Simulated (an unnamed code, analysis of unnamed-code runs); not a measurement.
# Migration in Be2C (Fm-3m): Na_i hop between interstitial places, charge +1

How high is the barrier when Na changes place in Be2C (Fm-3m)? The case: Na_i hop between interstitial places, charge +1, in a cell of 48 host atoms with 1 Na put in.

Main program and level: unnamed code; plane-wave PAW DFT, PBE; nudged elastic band between two relaxed defect structures at fixed charge in a uniform background.

## (1) The structure

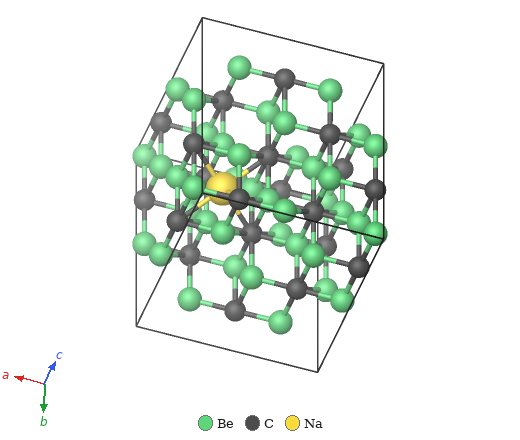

The starting structure, seen from a free direction (beryllium green, carbon dark grey, sodium yellow). Some periodic images of atoms are drawn too.

The cell holds 49 atoms: 32 Be, 16 C and 1 Na. Cell: a = 7.497 Å, b = 7.497 Å, c = 7.497 Å, α = 109.5°, β = 109.5°, γ = 109.5°. It derives from Be2C (space group Fm-3m). Nearest the centre at fractional (0.250, 0.375, 0.375): Be7 at 1.08 Å, Be22 at 1.08 Å, C38 at 1.53 Å, C39 at 1.53 Å, Na49 at 1.53 Å, Be10 at 2.42 Å, Be11 at 2.42 Å, Be2 at 2.42 Å. The cell carries charge +1.

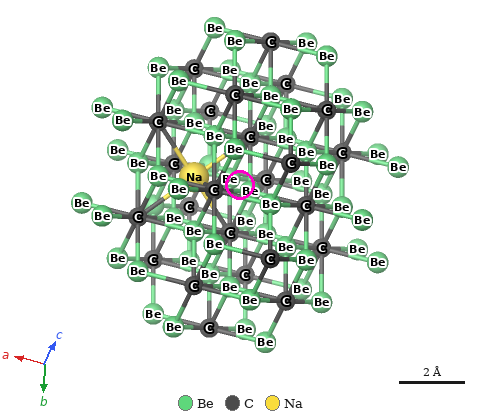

The atoms within 5 Å of the centre. A ring marks the middle of the ideal hop wherever no atom is near it.

The cell's shortest repeat is 7.5 Å.

## (2) Relaxation of the start point, charge +1

A barrier is counted from a minimum, so both ends are relaxed first. Small random displacements break the symmetry of the ideal sites, so that the defect can distort if it gains by it. The charge of +1 is set by the electron count, and a uniform background keeps the cell neutral.

qp1.start/input.yaml reads:

```yaml
crystal:
  lattice:
    - [-4.32839412, 4.32839412, 4.32839412]
    - [4.32839412, -4.32839412, 4.32839412]
    - [4.32839412, 4.32839412, -4.32839412]
  atoms:
    - { symbol: Be, position: [0.0, 0.0, 0.25] }
    - { symbol: Be, position: [0.0, 0.25, 0.0] }
    - { symbol: Be, position: [0.0, 0.5, 0.75] }
    - { symbol: Be, position: [0.0, 0.75, 0.5] }
    - { symbol: Be, position: [0.25, 0.0, 0.0] }
    - { symbol: Be, position: [0.25, 0.25, 0.75] }
    - { symbol: Be, position: [0.25, 0.5, 0.5] }
    - { symbol: Be, position: [0.25, 0.75, 0.25] }
    - { symbol: Be, position: [0.5, 0.0, 0.75] }
    - { symbol: Be, position: [0.5, 0.25, 0.5] }
    - { symbol: Be, position: [0.5, 0.5, 0.25] }
    - { symbol: Be, position: [0.5, 0.75, 0.0] }
    - { symbol: Be, position: [0.75, 0.0, 0.5] }
    - { symbol: Be, position: [0.75, 0.25, 0.25] }
    - { symbol: Be, position: [0.75, 0.5, 0.0] }
    - { symbol: Be, position: [0.75, 0.75, 0.75] }
    - { symbol: Be, position: [0.0, 0.0, 0.75] }
    - { symbol: Be, position: [0.0, 0.25, 0.5] }
    - { symbol: Be, position: [0.0, 0.5, 0.25] }
    - { symbol: Be, position: [0.0, 0.75, 0.0] }
    - { symbol: Be, position: [0.25, 0.0, 0.5] }
    - { symbol: Be, position: [0.25, 0.25, 0.25] }
    - { symbol: Be, position: [0.25, 0.5, 0.0] }
    - { symbol: Be, position: [0.25, 0.75, 0.75] }
    - { symbol: Be, position: [0.5, 0.0, 0.25] }
    - { symbol: Be, position: [0.5, 0.25, 0.0] }
    - { symbol: Be, position: [0.5, 0.5, 0.75] }
    - { symbol: Be, position: [0.5, 0.75, 0.5] }
    - { symbol: Be, position: [0.75, 0.0, 0.0] }
    - { symbol: Be, position: [0.75, 0.25, 0.75] }
    - { symbol: Be, position: [0.75, 0.5, 0.5] }
    - { symbol: Be, position: [0.75, 0.75, 0.25] }
    - { symbol: C, position: [0.0, 0.0, 0.0] }
    - { symbol: C, position: [0.0, 0.25, 0.75] }
    - { symbol: C, position: [0.0, 0.5, 0.5] }
    - { symbol: C, position: [0.0, 0.75, 0.25] }
    - { symbol: C, position: [0.25, 0.0, 0.75] }
    - { symbol: C, position: [0.25, 0.25, 0.5] }
    - { symbol: C, position: [0.25, 0.5, 0.25] }
    - { symbol: C, position: [0.25, 0.75, 0.0] }
    - { symbol: C, position: [0.5, 0.0, 0.5] }
    - { symbol: C, position: [0.5, 0.25, 0.25] }
    - { symbol: C, position: [0.5, 0.5, 0.0] }
    - { symbol: C, position: [0.5, 0.75, 0.75] }
    - { symbol: C, position: [0.75, 0.0, 0.25] }
    - { symbol: C, position: [0.75, 0.25, 0.0] }
    - { symbol: C, position: [0.75, 0.5, 0.75] }
    - { symbol: C, position: [0.75, 0.75, 0.5] }
    - { symbol: Na, position: [0.5, 0.5, 0.5] }
total_charge: 1
basis:
  ecutwfc: 420
  xc_grid: 2
hamiltonian:
  xc: pbe
kpoints:
  mp_grid: { grid: [1, 1, 1] }
scf:
  occupations: { method: fixed }
  max_iter: 80
output:
  forces: true
relax:
  f_tol: 0.015
  max_steps: 70
  random_displacement: { amplitude: 0.03, seed: 2636 }
```

Run with:

```
> dft run input.yaml --threads 4 --pin off --max-ram 7536MiB --backend cpu --events-out ev --progress --plain --runs-dir out
```

Numbers of over 12 decimals in the logs are rounded to 6 here.

The log of the run:

```text
[... repeated set-up lines and file paths are left out, and long positions are rounded to six places ...]
The last accepted step is kept in <dir> (removed where the run ends without a failure and the disk answers)
Engine: dft, aarch64-unknown-linux-gnu
Pseudopotentials: kind: paw
Pseudopotential: Be, paw, valence charge 2, recommended cutoff 420 eV (normal), Be.paw
Pseudopotential: C, paw, valence charge 4, recommended cutoff 420 eV (normal), C.paw
Pseudopotential: Na, paw, valence charge 9, recommended cutoff 420 eV (normal), Na.paw
Functional definition: PBE
  parameter kappa = 0.804
  parameter beta = 0.066725
  exchange = pbe_x(kappa = kappa, mu = beta*pi^2/3)
  correlation = pbe_c(beta = beta)
Crystal: 49 atoms, lattice volume = 324.370 Å³
Basis set: ecut = 420 eV, 6363 PW (Γ), exchange–correlation on 108×108×108 points (8 copies of the dense FFT grid, shifted against one another)
Bands: 117, of which v1, the nominal top of the filled ones, is band 68 counted from 1 (67 counted from 0)
Symmetry: 1 space group operations
k-points: 1
Non-local potential: Be, projectors of the file, l = 0: 2, l = 1: 2, l = 2: 1
Non-local potential: C, projectors of the file, l = 0: 2, l = 1: 2, l = 2: 1
Non-local potential: Na, projectors of the file, l = 0: 3, l = 1: 2, l = 2: 1
PAW form: soft (Blöchl's): semilocal exchange-correlation on the pseudo side does not see the compensation charge
PAW one-centre angular grid: Be, 110 points (default); XC on 64 Gauss nodes
PAW one-centre angular grid: C, 110 points (default); XC on 64 Gauss nodes
PAW one-centre angular grid: Na, 110 points (default); XC on 64 Gauss nodes
Initial density: superposition of atomic densities (neutral atoms scaled as one to the charged cell's electrons: chi_scale 0, normalization atom), corrected by the library's trained network
Initial wavefunctions: pseudopotential atomic-orbital guess
Functional: x = pbe(κ = 0.804, μ = 0.219515), c = pbe(β = 0.066725)
SCF iter   1: F=—  HF=-8476.418615 eV  |F-HF|=—  |Δ(HF+E_count)|=         —  Δρ=1.10e-2  dr2=9.57e-1  ethr=1.77e-3  ⟨swp⟩=4.0  Hψ=442  notcnv=0  defer=46
preconditioner: auto → Resta (q_TF=auto, 2.360 Å⁻¹)  ε∞=3.9  [insulator: Δε(μ)=1.179 eV  Ē_g=13.698 eV  n_scr=78 (ndim 8)  ℏωp=23.3 eV  f_vac=0.000  ε∞_Penn≈3.9]
SCF iter   2: F=—  HF=-8476.178886 eV  |F-HF|=—  |Δ(HF+E_count)|=   2.40e-1  Δρ=3.46e-3  dr2=1.00e-1  ethr=7.04e-4  ⟨swp⟩=2.0  Hψ=164  notcnv=0  defer=46
SCF iter   3: F=—  HF=-8476.155196 eV  |F-HF|=—  |Δ(HF+E_count)|=   2.37e-2  Δρ=9.64e-4  dr2=2.83e-3  ethr=7.38e-5  ⟨swp⟩=2.0  Hψ=124  notcnv=0  defer=13
automatic band count: iteration 3 solves 83 bands in place of 117: the levels show a gap, and the empty bands left out lie too high to hold charge; the band table lists the bands solved (type scf.n_extra_bands for more)
SCF iter   4: F=—  HF=-8476.154732 eV  |F-HF|=—  |Δ(HF+E_count)|=   4.64e-4  Δρ=2.50e-4  dr2=2.21e-4  ethr=2.08e-6  ⟨swp⟩=2.0  Hψ=161  notcnv=0  defer=13
SCF iter   5: F=—  HF=-8476.154715 eV  |F-HF|=—  |Δ(HF+E_count)|=   1.69e-5  Δρ=6.50e-5  dr2=1.26e-5  ethr=1.63e-7  ⟨swp⟩=2.0  Hψ=141  notcnv=0  defer=13
SCF iter   6: F=-8476.154718 eV  HF=-8476.154717 eV  |F-HF|=4.63e-7  |Δ(HF+E_count)|=   1.90e-6  Δρ=1.89e-5  dr2=1.12e-6  ethr=4.14e-9  ⟨swp⟩=4.0  Hψ=267  notcnv=0
SCF 1 converged in 6 iterations: F = -8476.154718 eV  dr2 = 1.12e-6
  greatest PAW one-centre occupation: 1.013 electrons in one spin orbital (limit 2), on the Na atom at site 48 (counted from 0), in its partial waves of l = 1
relax step   1: F+E_penalty+E_count = -8476.15471768 eV  Δ(F+E_penalty+E_count) = +0.000e0 eV  max|allowed force component| = 3.002e0 eV/Å  Δτ_max = 0.0000 Å  (6 SCF iters, dr2 threshold 5.63e-6 eV, accepted)
[... the SCF cycles and remarks between the steps are left out from here to the last step ...]
relax step   2: F+E_penalty+E_count = -8478.15772541 eV  Δ(F+E_penalty+E_count) = -2.003e0 eV  max|allowed force component| = 1.768e0 eV/Å  Δτ_max = 0.0684 Å  (5 SCF iters, dr2 threshold 1.00e-4 eV, accepted)
relax step   3: F+E_penalty+E_count = -8479.34360425 eV  Δ(F+E_penalty+E_count) = -1.186e0 eV  max|allowed force component| = 1.124e-1 eV/Å  Δτ_max = 0.1136 Å  (5 SCF iters, dr2 threshold 1.00e-4 eV, accepted)
relax step   4: F+E_penalty+E_count = -8479.35214509 eV  Δ(F+E_penalty+E_count) = -8.541e-3 eV  max|allowed force component| = 3.675e-3 eV/Å  Δτ_max = 0.0087 Å  (5 SCF iters, dr2 threshold 7.89e-7 eV, accepted)
iter 1 solved again at ethr=1.71e-11 eV; its pass at ethr=3.10e-3 eV (dr2=2.33e-8 eV) is discarded
SCF iter   1: F=—  HF=-8479.352128 eV  |F-HF|=—  |Δ(HF+E_count)|=         —  Δρ=3.43e-6  dr2=2.34e-8  ethr=1.71e-11  ⟨swp⟩=1.0  Hψ=203  notcnv=0  defer=9
automatic band count: iteration 1 solves 83 bands in place of 117: the levels show a gap, and the empty bands left out lie too high to hold charge; the band table lists the bands solved (type scf.n_extra_bands for more)
SCF iter   2: F=-8479.352145 eV  HF=-8479.352145 eV  |F-HF|=5.24e-10  |Δ(HF+E_count)|=   1.67e-5  Δρ=1.79e-6  dr2=6.59e-9  ethr=1.71e-11  ⟨swp⟩=3.0  Hψ=223  notcnv=0
SCF 5 converged in 2 iterations: F = -8479.352145 eV  dr2 = 6.59e-9
relax step   5: F+E_penalty+E_count = -8479.35214510 eV  Δ(F+E_penalty+E_count) = -5.912e-9 eV  max|allowed force component| = 3.672e-3 eV/Å  Δτ_max = 0.0000 Å  (2 SCF iters, accepted)
SCF converged after 2 iterations
Free energy (F): -8479.352145 eV
Harris-Foulkes:  -8479.352145 eV  (|F-HF|=5.24e-10)
Internal energy: -8479.352145 eV  (E = F + TS)
E sigma→0 (E₀):  -8479.352145 eV
Fermi energy:    10.055002 eV
--- Per-component energies (eV) ---
  E_band       = 288.557796
  E_kinetic    = 2306.708861
  E_local      = -2866.452975  (includes V_loc(G=0)·N_el)
  E_nonlocal   = 681.637293
  E_hartree    = 1030.041422
  E_xc         = -1465.525095
  E_vxc        = -1702.533243  (∫ρ·V_xc dr)
  E_paw        = -3758.226461  (= ΣΔE_a)
  E_vpaw       = -190.884953  (= ΣTr[D̂ρ^β])
  E_aug_tail   = 0.000141  (compensation charges beyond the density's cutoff)
  E_ewald      = -4407.535332
  E_smearing   = -0.000000  (= −TS)
  E_closure    = -0.000000  (closes the sum)
  E_deformation_potential = 20.338092  (in the stress; not in F)
  Σ components = -8479.352145   (vs F -8479.352145, Δ=0.00e0)
--- Forces (eV/Å), atoms counted from 1 ---
  atom   1  Be     0.00023628    -0.00000036    -0.00207300
  atom   2  Be     0.00068183    -0.00188559     0.00051677
  [... 4 atoms left out ...]
  atom   7  Be    -0.00012725     0.00040312     0.00284106
  [... 3 atoms left out ...]
  atom  11  Be    -0.00049082     0.00074287    -0.00227607
  [... 6 atoms left out ...]
  atom  18  Be    -0.00040329     0.00052278    -0.00178506
  atom  19  Be    -0.00060905    -0.00218638    -0.00016269
  [... 2 atoms left out ...]
  atom  22  Be     0.00245559     0.00028819    -0.00073893
  [... 4 atoms left out ...]
  atom  27  Be    -0.00058557    -0.00190774     0.00093663
  [... 10 atoms left out ...]
  atom  38  C     -0.00139776     0.00207077    -0.00326486
  atom  39  C      0.00107430    -0.00300513    -0.00130214
  [... 9 atoms left out ...]
  atom  49  Na    -0.00085175     0.00032552     0.00158157
  max |Σ_I F_I| component: 3.65e-6 eV/Å
--- Relaxed structure (5 steps of the walk, 5 accepted, 0 SCFs on fresh bases) ---
  F+E_penalty+E_count = -8479.35214510 eV   max|allowed force component| = 3.672e-3 eV/Å
  atoms:
    - { symbol: Be, position: [-0.002703, -0.002858, 0.250525] }
    - { symbol: Be, position: [-0.002731, 0.250884, -0.003245] }
    [... 4 atoms left out ...]
    - { symbol: Be, position: [0.228913, 0.499866, 0.499583] }
    [... 3 atoms left out ...]
    - { symbol: Be, position: [0.500161, 0.500065, 0.228482] }
    [... 6 atoms left out ...]
    - { symbol: Be, position: [-0.002754, 0.246157, 0.499593] }
    - { symbol: Be, position: [-0.002701, 0.499984, 0.245839] }
    [... 2 atoms left out ...]
    - { symbol: Be, position: [0.229017, 0.228797, 0.228392] }
    [... 4 atoms left out ...]
    - { symbol: Be, position: [0.500153, 0.499961, 0.770775] }
    [... 10 atoms left out ...]
    - { symbol: C, position: [0.245466, 0.245361, 0.499597] }
    - { symbol: C, position: [0.245502, 0.499968, 0.244949] }
    [... 9 atoms left out ...]
    - { symbol: Na, position: [0.500103, 0.499974, 0.499604] }
```

Run time: 4.2 s. Hardware: 4 threads of Arm Neoverse V2, shared host; peak memory 0.44 GiB; 14 s of CPU time.

Relaxation path:

```
step  energy less that of the first step (eV)  largest force component (eV/Å)
   1                                   0.0000                          3.0022
   2                                  -2.0030                          1.7684
   3                                  -3.1889                          0.1124
   4                                  -3.1974                          0.0037
   5                                  -3.1974                          0.0037
```

The atoms that moved most (Å, from the sites as typed, ahead of the random displacement, the mean shift of all atoms taken out):

```
atom      dx      dy      dz  length
Be28   0.092  -0.092   0.091   0.159
 Be7   0.091  -0.091  -0.092   0.159
Be27   0.092   0.092  -0.092   0.159
Be16   0.091   0.092   0.092   0.159
Be10  -0.092   0.092  -0.091   0.159
Be22  -0.092  -0.091  -0.091   0.159
Be11  -0.091  -0.092   0.092   0.159
Be31  -0.092   0.091   0.092   0.159
```

Neighbours of Na49 at the end:

```
atom  distance (Å)
 Be7         2.033
Be27         2.033
Be22         2.033
Be28         2.033
Be16         2.033
Be10         2.033
Be11         2.033
Be31         2.033
```

This step gave:

```
free energy                                                                                       : -8479.3521 eV
largest move from the ideal geometry of this structure, a common shift of the far atoms taken out : 0.1588 Å
```

The relaxation gained 3.197 eV and ended with a largest force component of 0.0037 eV/Å.

## (3) Relaxation of the end point, charge +1

The end point is relaxed in the same cell and settings, so that the two energies compare.

qp1.end/input.yaml reads:

```yaml
crystal:
  lattice:
    - [-4.32839412, 4.32839412, 4.32839412]
    - [4.32839412, -4.32839412, 4.32839412]
    - [4.32839412, 4.32839412, -4.32839412]
  atoms:
    - { symbol: Be, position: [0.0, 0.0, 0.25] }
    - { symbol: Be, position: [0.0, 0.25, 0.0] }
[... 4 atom lines left out ...]
    - { symbol: Be, position: [0.25, 0.5, 0.5] }
[... 2 atom lines left out ...]
    - { symbol: Be, position: [0.5, 0.25, 0.5] }
    - { symbol: Be, position: [0.5, 0.5, 0.25] }
[... 6 atom lines left out ...]
    - { symbol: Be, position: [0.0, 0.25, 0.5] }
[... 3 atom lines left out ...]
    - { symbol: Be, position: [0.25, 0.25, 0.25] }
[... 4 atom lines left out ...]
    - { symbol: Be, position: [0.5, 0.5, 0.75] }
    - { symbol: Be, position: [0.5, 0.75, 0.5] }
[... 9 atom lines left out ...]
    - { symbol: C, position: [0.25, 0.25, 0.5] }
    - { symbol: C, position: [0.25, 0.5, 0.25] }
[... 9 atom lines left out ...]
    - { symbol: Na, position: [0.0, 0.25, 0.25] }
total_charge: 1
basis:
  ecutwfc: 420
  xc_grid: 2
hamiltonian:
  xc: pbe
kpoints:
  mp_grid: { grid: [1, 1, 1] }
scf:
  occupations: { method: fixed }
  max_iter: 80
output:
  forces: true
relax:
  f_tol: 0.015
  max_steps: 70
  random_displacement: { amplitude: 0.03, seed: 2636 }
```

The log of the run:

```text
[...]
Crystal: 49 atoms, lattice volume = 324.370 Å³
Basis set: ecut = 420 eV, 6363 PW (Γ), exchange–correlation on 108×108×108 points (8 copies of the dense FFT grid, shifted against one another)
Bands: 117, of which v1, the nominal top of the filled ones, is band 68 counted from 1 (67 counted from 0)
Symmetry: 1 space group operations
k-points: 1
[...]
SCF iter   1: F=—  HF=-8476.530277 eV  |F-HF|=—  |Δ(HF+E_count)|=         —  Δρ=1.11e-2  dr2=9.78e-1  ethr=1.77e-3  ⟨swp⟩=4.0  Hψ=443  notcnv=0  defer=46
[...]
SCF iter   6: F=-8476.260911 eV  HF=-8476.260911 eV  |F-HF|=4.88e-7  |Δ(HF+E_count)|=   2.05e-6  Δρ=1.90e-5  dr2=1.11e-6  ethr=4.14e-9  ⟨swp⟩=4.0  Hψ=266  notcnv=0
SCF 1 converged in 6 iterations: F = -8476.260911 eV  dr2 = 1.11e-6
[...]
atom  49  Na     0.00095867    -0.00096248     0.00148745
  max |Σ_I F_I| component: 5.87e-6 eV/Å
--- Relaxed structure (5 steps of the walk, 5 accepted, 0 SCFs on fresh bases) ---
  F+E_penalty+E_count = -8479.35214327 eV   max|allowed force component| = 7.998e-3 eV/Å
  atoms:
    - { symbol: Be, position: [0.000151, -0.021213, 0.249580] }
    - { symbol: Be, position: [7.471550048787634e-5, 0.249952, -0.021600] }
    [... 4 atoms left out ...]
    - { symbol: Be, position: [0.271294, 0.521149, 0.520768] }
    [... 3 atoms left out ...]
    - { symbol: Be, position: [0.502992, 0.503761, 0.249603] }
    [... 6 atoms left out ...]
    - { symbol: Be, position: [0.000124, 0.249959, 0.520774] }
    - { symbol: Be, position: [0.000166, 0.521155, 0.249595] }
    [... 2 atoms left out ...]
    - { symbol: Be, position: [0.271303, 0.249994, 0.249579] }
    [... 4 atoms left out ...]
    - { symbol: Be, position: [0.502971, 0.499041, 0.752454] }
    [... 10 atoms left out ...]
    - { symbol: C, position: [0.254729, 0.249962, 0.504212] }
    - { symbol: C, position: [0.254738, 0.504584, 0.249605] }
    [... 9 atoms left out ...]
    - { symbol: Na, position: [0.000116, 0.249943, 0.249596] }
[key lines of the parts left out:]
SCF converged after 2 iterations
Free energy (F): -8479.352143 eV
Fermi energy:    10.054972 eV
```

It took 4.2 s on 4 threads; peak memory 0.44 GiB; 14 s of CPU time.

Step by step:

```
step  energy less that of the first step (eV)  largest force component (eV/Å)
   1                                   0.0000                          3.0736
   2                                  -1.9278                          1.8112
   3                                  -3.0859                          0.1575
   4                                  -3.0912                          0.0080
   5                                  -3.0912                          0.0080
```

The atoms that moved most (Å, from the sites as typed, ahead of the random displacement, the mean shift of all atoms taken out):

```
atom      dx      dy      dz  length
 Be1  -0.092   0.092  -0.091   0.159
Be18   0.092   0.092  -0.092   0.159
Be29  -0.092  -0.092  -0.092   0.159
Be22  -0.092   0.091   0.092   0.159
 Be7   0.092   0.092   0.092   0.159
Be14   0.092  -0.092  -0.091   0.159
 Be2  -0.092  -0.092   0.091   0.159
Be19   0.092  -0.092   0.092   0.159
```

Neighbours of Na49 at the end:

```
atom  distance (Å)
 Be1         2.033
Be18         2.033
Be29         2.033
Be22         2.033
Be14         2.033
 Be2         2.033
 Be7         2.033
Be19         2.033
```

Read from the output:

| Quantity | Value |
| --- | --- |
| free energy | -8479.3521 eV |
| largest move from the ideal geometry of this structure, a common shift of the far atoms taken out | 0.1588 Å |

The relaxation gained 3.091 eV and ended with a largest force component of 0.0080 eV/Å. The end lies within 1 meV of the start.

[end of part 1 of 2]

[Logs are printed without paths, hosts, clocks, repeated set-up lines and the standing remarks that a program may print on its own settings, such as how far it seeks lower states.]

[Hosts, paths, dates, database ids (printed as entryN), source tags and the programs' standing remarks are cut or masked in the printed files.]
